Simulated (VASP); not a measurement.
## Run report: K, geometry relaxation (part 1 of 2)

System: K (1 atom in the cell).
Method: Kohn-Sham DFT of a periodic cell, r2SCAN with rVV10, VASP PAW PBE potentials, recommended, no spin polarisation (VASP 6.6.1).

The structure derives from an entry of the Crystallography Open Database.

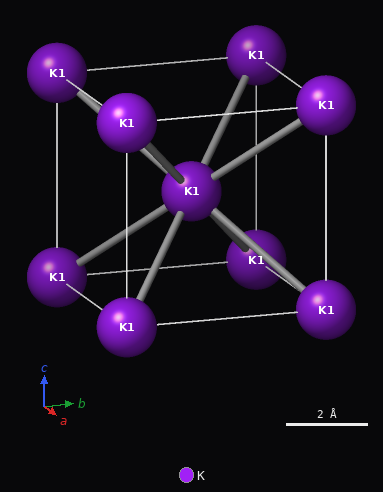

Fig. 1: The input geometry (ball-and-stick view of the cell 2 times as large as that of the calculation, set on its symmetry axes, seen at an oblique angle; atoms are numbered from 1 in the order of the input).

## INCAR
```
ALGO = Normal ; BPARAM = 11.95
CPARAM = 0.0093 ; EDIFF = 1E-7
EDIFFG = -0.005 ; ENCUT = 600
IBRION = 2 ; ISIF = 3
ISMEAR = 0 ; IVDW_NL = 2
LASPH = T ; LCHARG = F
LMIXTAU = T ; LREAL = F
LUSE_VDW = T ; LWAVE = F
METAGGA = R2SCAN ; NELM = 80
NSW = 90 ; PREC = Accurate
SIGMA = 0.1
```

## KPOINTS
```
k-points
0
Gamma
  12 12 12
```

## POSCAR
```
K
1.0
   -2.6180000000      2.6180000000      2.6180000000
    2.6180000000     -2.6180000000      2.6180000000
    2.6180000000      2.6180000000     -2.6180000000
K
1
Direct
    0.0000000000      0.0000000000      0.0000000000
```

Launched with:
```bash
cat potpaw_PBE.64/K_sv/POTCAR > POTCAR
mpirun -np 1 vasp_std > vasp.out
```

## OSZICAR
```
N       E                     dE             d eps       ncg     rms          rms(c)
DAV:   1     0.463593518488E+02    0.46359E+02   -0.39686E+03  1152   0.981E+02
DAV:   2    -0.590165868122E+01   -0.52261E+02   -0.51714E+02  1176   0.233E+02
DAV:   3    -0.802865340390E+01   -0.21270E+01   -0.21235E+01  1960   0.413E+01
DAV:   4    -0.807491173284E+01   -0.46258E-01   -0.46257E-01  1704   0.476E+00
DAV:   5    -0.807542363455E+01   -0.51190E-03   -0.51187E-03  1992   0.372E-01    0.213E+00
DAV:   6    -0.622610307885E+01    0.18493E+01   -0.15282E+00  1176   0.121E+01    0.102E+00
DAV:   7    -0.569047602945E+01    0.53563E+00   -0.27752E-01  1432   0.506E+00    0.619E-01
DAV:   8    -0.601796811333E+01   -0.32749E+00   -0.22591E-01  1184   0.457E+00    0.346E-01
DAV:   9    -0.561287186833E+01    0.40510E+00   -0.18532E-01  1152   0.390E+00    0.570E-02
DAV:  10    -0.571925116865E+01   -0.10638E+00   -0.43460E-02  1384   0.263E+00    0.748E-02
DAV:  11    -0.571957277572E+01   -0.32161E-03   -0.15042E-03  2064   0.270E-01    0.883E-02
DAV:  12    -0.571780581152E+01    0.17670E-02   -0.19410E-03  1240   0.824E-01    0.115E-01
DAV:  13    -0.571025564633E+01    0.75502E-02   -0.87899E-03  1176   0.143E+00    0.183E-01
DAV:  14    -0.570941114268E+01    0.84450E-03   -0.84611E-03  1168   0.146E+00    0.344E-01
DAV:  15    -0.570596774882E+01    0.34434E-02   -0.39294E-03  1296   0.101E+00    0.320E-01
DAV:  16    -0.570510242633E+01    0.86532E-03   -0.47674E-03  1216   0.814E-01    0.191E-01
DAV:  17    -0.570278906922E+01    0.23134E-02   -0.41450E-03  1168   0.829E-01    0.179E-01
DAV:  18    -0.570325178769E+01   -0.46272E-03   -0.14661E-04  1952   0.124E-01    0.199E-01
DAV:  19    -0.570326675586E+01   -0.14968E-04   -0.24307E-05  1520   0.683E-02    0.190E-01
DAV:  20    -0.570615146122E+01   -0.28847E-02   -0.58818E-03  1152   0.100E+00    0.765E-02
DAV:  21    -0.570679982316E+01   -0.64836E-03   -0.15372E-03  1448   0.611E-01    0.449E-02
DAV:  22    -0.570786837811E+01   -0.10686E-02   -0.29331E-03  1200   0.588E-01    0.224E-02
DAV:  23    -0.570689163183E+01    0.97675E-03   -0.34262E-04  1192   0.197E-01    0.189E-02
DAV:  24    -0.570650901019E+01    0.38262E-03   -0.40368E-04  1176   0.224E-01    0.175E-02
DAV:  25    -0.570653306769E+01   -0.24058E-04   -0.25202E-05  1264   0.658E-02    0.105E-02
DAV:  26    -0.570652275176E+01    0.10316E-04   -0.28025E-05  1232   0.619E-02    0.559E-03
DAV:  27    -0.570652228147E+01    0.47028E-06   -0.40109E-06  1544   0.338E-02    0.246E-03
DAV:  28    -0.570652088756E+01    0.13939E-05   -0.28318E-06  1232   0.174E-02    0.271E-03
DAV:  29    -0.570652155744E+01   -0.66989E-06   -0.17048E-06  1184   0.153E-02    0.132E-03
DAV:  30    -0.570652033033E+01    0.12271E-05   -0.96603E-07  1176   0.105E-02    0.607E-04
DAV:  31    -0.570652026127E+01    0.69052E-07   -0.93307E-08  1712   0.398E-03
   1 F= -.57065203E+01 E0= -.57041881E+01  d E =-.570652E+01
       N       E                     dE             d eps       ncg     rms          rms(c)
DAV:   1    -0.571267450742E+01   -0.61542E-02   -0.17700E-01  1152   0.549E+00    0.462E-01
DAV:   2    -0.570855830375E+01    0.41162E-02   -0.14919E-02  1568   0.144E+00    0.222E-01
DAV:   3    -0.570782702236E+01    0.73128E-03   -0.64991E-03  1152   0.915E-01    0.927E-02
DAV:   4    -0.570985300868E+01   -0.20260E-02   -0.52944E-03  1152   0.700E-01    0.737E-02
DAV:   5    -0.570980775613E+01    0.45253E-04   -0.88002E-03  1152   0.745E-01    0.229E-02
DAV:   6    -0.570750644580E+01    0.23013E-02   -0.12771E-03  1152   0.299E-01    0.178E-02
DAV:   7    -0.570722007780E+01    0.28637E-03   -0.11673E-04  1216   0.109E-01    0.109E-02
DAV:   8    -0.570713020713E+01    0.89871E-04   -0.44898E-05  1400   0.580E-02    0.537E-03
DAV:   9    -0.570712365474E+01    0.65524E-05   -0.37850E-06  1272   0.200E-02    0.324E-03
DAV:  10    -0.570712571616E+01   -0.20614E-05   -0.22435E-06  1280   0.192E-02    0.170E-03
DAV:  11    -0.570712401333E+01    0.17028E-05   -0.45564E-07  1336   0.765E-03    0.551E-04
DAV:  12    -0.570712423114E+01   -0.21781E-06   -0.10643E-07  1608   0.392E-03    0.246E-04
DAV:  13    -0.570712420648E+01    0.24657E-07   -0.11786E-08  1488   0.100E-03
   2 F= -.57071242E+01 E0= -.57047850E+01  d E =-.603945E-03
       N       E                     dE             d eps       ncg     rms          rms(c)
DAV:   1    -0.574276629152E+01   -0.35642E-01   -0.11202E+00  1152   0.138E+01    0.119E+00
DAV:   2    -0.571694631978E+01    0.25820E-01   -0.94650E-02  1584   0.360E+00    0.564E-01
DAV:   3    -0.570756127503E+01    0.93850E-02   -0.34681E-02  1152   0.220E+00    0.246E-01
DAV:   4    -0.571581670374E+01   -0.82554E-02   -0.15106E-02  1208   0.141E+00    0.184E-01
DAV:   5    -0.564826066944E+01    0.67556E-01   -0.11954E-02  1312   0.118E+00    0.636E-02
DAV:   6    -0.571040865360E+01   -0.62148E-01   -0.39463E-02  1176   0.146E+00    0.433E-02
DAV:   7    -0.570966929517E+01    0.73936E-03   -0.77279E-03  1176   0.764E-01    0.243E-02
DAV:   8    -0.570935169617E+01    0.31760E-03   -0.94286E-05  1520   0.874E-02    0.263E-02
DAV:   9    -0.570806849786E+01    0.12832E-02   -0.49938E-04  1176   0.188E-01    0.101E-02
DAV:  10    -0.570786564542E+01    0.20285E-03   -0.40032E-04  1392   0.206E-01    0.118E-02
DAV:  11    -0.570784922988E+01    0.16416E-04   -0.28336E-05  1320   0.469E-02    0.124E-02
DAV:  12    -0.570787953410E+01   -0.30304E-04   -0.22903E-05  1208   0.385E-02    0.997E-03
DAV:  13    -0.570785567886E+01    0.23855E-04   -0.38812E-05  1200   0.523E-02    0.592E-03
DAV:  14    -0.570785599903E+01   -0.32017E-06   -0.87560E-07  1864   0.867E-03    0.533E-03
DAV:  15    -0.570785832139E+01   -0.23224E-05   -0.60947E-07  1272   0.101E-02    0.377E-03
DAV:  16    -0.570785894197E+01   -0.62057E-06   -0.67643E-07  1240   0.957E-03    0.293E-03
DAV:  17    -0.570786013823E+01   -0.11963E-05   -0.71920E-07  1160   0.107E-02    0.133E-03
DAV:  18    -0.570785950877E+01    0.62946E-06   -0.90490E-07  1168   0.110E-02    0.121E-03
DAV:  19    -0.570785935741E+01    0.15136E-06   -0.40657E-08  1456   0.273E-03    0.888E-04
DAV:  20    -0.570785931260E+01    0.44814E-07   -0.88416E-08  1184   0.363E-03
   3 F= -.57078593E+01 E0= -.57055021E+01  d E =-.133905E-02
       N       E                     dE             d eps       ncg     rms          rms(c)
DAV:   1    -0.570877309203E+01   -0.91373E-03   -0.28575E-02  1152   0.220E+00    0.184E-01
DAV:   2    -0.570811604692E+01    0.65705E-03   -0.23909E-03  1544   0.576E-01    0.882E-02
DAV:   3    -0.570802874126E+01    0.87306E-04   -0.11062E-03  1152   0.374E-01    0.363E-02
DAV:   4    -0.570838034631E+01   -0.35161E-03   -0.10409E-03  1152   0.295E-01    0.291E-02
DAV:   5    -0.570855406236E+01   -0.17372E-03   -0.19113E-03  1152   0.321E-01    0.848E-03
DAV:   6    -0.570797311973E+01    0.58094E-03   -0.26355E-04  1152   0.123E-01    0.688E-03
DAV:   7    -0.570787656537E+01    0.96554E-04   -0.57960E-05  1224   0.650E-02    0.359E-03
DAV:   8    -0.570787481041E+01    0.17550E-05   -0.33133E-06  1736   0.182E-02    0.148E-03
DAV:   9    -0.570787328500E+01    0.15254E-05   -0.59099E-07  1248   0.891E-03    0.108E-03
DAV:  10    -0.570787501499E+01   -0.17300E-05   -0.73791E-07  1152   0.103E-02    0.600E-04
DAV:  11    -0.570787388566E+01    0.11293E-05   -0.16334E-07  1200   0.498E-03    0.184E-04
DAV:  12    -0.570787399508E+01   -0.10942E-06   -0.11023E-08  1448   0.130E-03    0.653E-05
DAV:  13    -0.570787397216E+01    0.22923E-07   -0.27327E-09   688   0.674E-04
   4 F= -.57078740E+01 E0= -.57055139E+01  d E =-.135371E-02
```

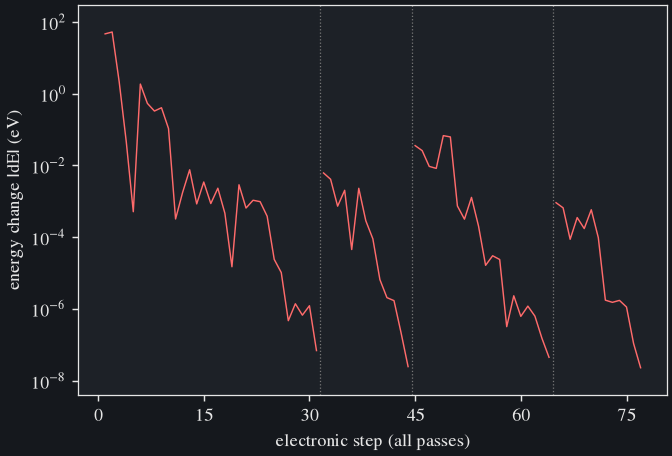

Fig. 2: Convergence of the self-consistent field: energy change |dE| against the electronic step. Each stretch between dotted lines is the SCF of one geometry step of a relaxation. The 4 ionic steps take 13 to 31 electronic steps each. The density is held fixed in the first few steps, and dE rises again when its update begins.

## Parts of OUTCAR
```
BPARAM = 11.95
   EDIFF = 1E-7
   EDIFFG = -0.005
   ENCUT = 600
   IBRION = 2
   ISIF = 3
   ISMEAR = 0
   IVDW_NL = 2
   LASPH = T
   LREAL = F
   METAGGA = R2SCAN
   NELM = 80
   NSW = 90
   PREC = Accurate

 ion  position               nearest neighbor table
   1  0.000  0.000  0.000-

  LATTYP: Found a body centered cubic cell.
 ALAT       =     5.2360000000

  Lattice vectors:

 A1 = (  -2.6180000000,   2.6180000000,   2.6180000000)
 A2 = (   2.6180000000,  -2.6180000000,   2.6180000000)
 A3 = (   2.6180000000,   2.6180000000,  -2.6180000000)

Analysis of symmetry for initial positions (statically):
=====================================================================
 Subroutine PRICEL returns:
 Original cell was already a primitive cell.

 Routine SETGRP: Setting up the symmetry group for a
 body centered cubic supercell.

 Subroutine GETGRP returns: Found 48 space group operations
 (whereof 48 operations were pure point group operations)
 out of a pool of 48 trial point group operations.

The static configuration has the point symmetry O_h .

Analysis of symmetry for dynamics (positions and initial velocities):
=====================================================================
 Subroutine PRICEL returns:
 Original cell was already a primitive cell.

 Routine SETGRP: Setting up the symmetry group for a
 body centered cubic supercell.

 Subroutine GETGRP returns: Found 48 space group operations
 (whereof 48 operations were pure point group operations)
 out of a pool of 48 trial point group operations.

The dynamic configuration has the point symmetry O_h .

 Subroutine INISYM returns: Found 48 space group operations
 (whereof 48 operations are pure point group operations),
 and found     1 'primitive' translations

----------------------------------------------------------------------------------------

                                     Primitive cell

  volume of cell :      71.7743

  direct lattice vectors                    reciprocal lattice vectors
    -2.618000000  2.618000000  2.618000000     0.000000000  0.190985485  0.190985485
     2.618000000 -2.618000000  2.618000000     0.190985485  0.000000000  0.190985485
     2.618000000  2.618000000 -2.618000000     0.190985485  0.190985485  0.000000000

  length of vectors
     4.534509014  4.534509014  4.534509014     0.270094263  0.270094263  0.270094263

  position of ions in fractional coordinates (direct lattice)
     0.000000000  0.000000000  0.000000000

  ion indices of the primitive-cell ions
   primitive index   ion index
                 1           1

----------------------------------------------------------------------------------------

 KPOINTS: k-points

Automatic generation of k-mesh.
 Grid dimensions read from file:
 generate k-points for:   12   12   12

 Generating k-lattice:

  Cartesian coordinates                     Fractional coordinates (reciprocal lattice)
     0.000000000  0.015915457  0.015915457     0.083333333  0.000000000  0.000000000
     0.015915457  0.000000000  0.015915457     0.000000000  0.083333333  0.000000000
     0.015915457  0.015915457  0.000000000     0.000000000  0.000000000  0.083333333

  Length of vectors
     0.022507855  0.022507855  0.022507855

  Shift w.r.t. Gamma in fractional coordinates (k-lattice)
     0.000000000  0.000000000  0.000000000

 Subroutine IBZKPT returns following result:
 ===========================================

 Found     72 irreducible k-points:

 Following reciprocal coordinates:
            Coordinates               Weight
  0.000000  0.000000  0.000000      1.000000
  0.083333  0.000000  0.000000     12.000000
  0.166667  0.000000  0.000000     12.000000
  0.250000  0.000000  0.000000     12.000000
  0.333333  0.000000  0.000000     12.000000
  0.416667  0.000000  0.000000     12.000000
  0.500000  0.000000  0.000000      6.000000
  0.083333  0.083333  0.000000     24.000000
  0.166667  0.083333  0.000000     48.000000
  0.250000  0.083333  0.000000     48.000000
  0.333333  0.083333  0.000000     48.000000
  0.416667  0.083333  0.000000     48.000000
  0.166667  0.166667  0.000000     24.000000
  0.250000  0.166667 -0.000000     48.000000
  0.333333  0.166667  0.000000     48.000000
  0.416667  0.166667  0.000000     24.000000
  0.250000  0.250000  0.000000     24.000000
  0.333333  0.250000  0.000000     48.000000
  0.333333  0.333333  0.000000      8.000000
  0.083333  0.083333  0.083333      8.000000
  0.166667  0.083333  0.083333     24.000000
  0.250000  0.083333  0.083333     24.000000
  0.333333  0.083333  0.083333     24.000000
  0.416667  0.083333  0.083333     12.000000
 [... further k-points ...]
```

Run time: the VASP run behind this took 13 min on one MPI rank of Intel Xeon Platinum 8488C (Sapphire Rapids). The host was shared with other jobs.
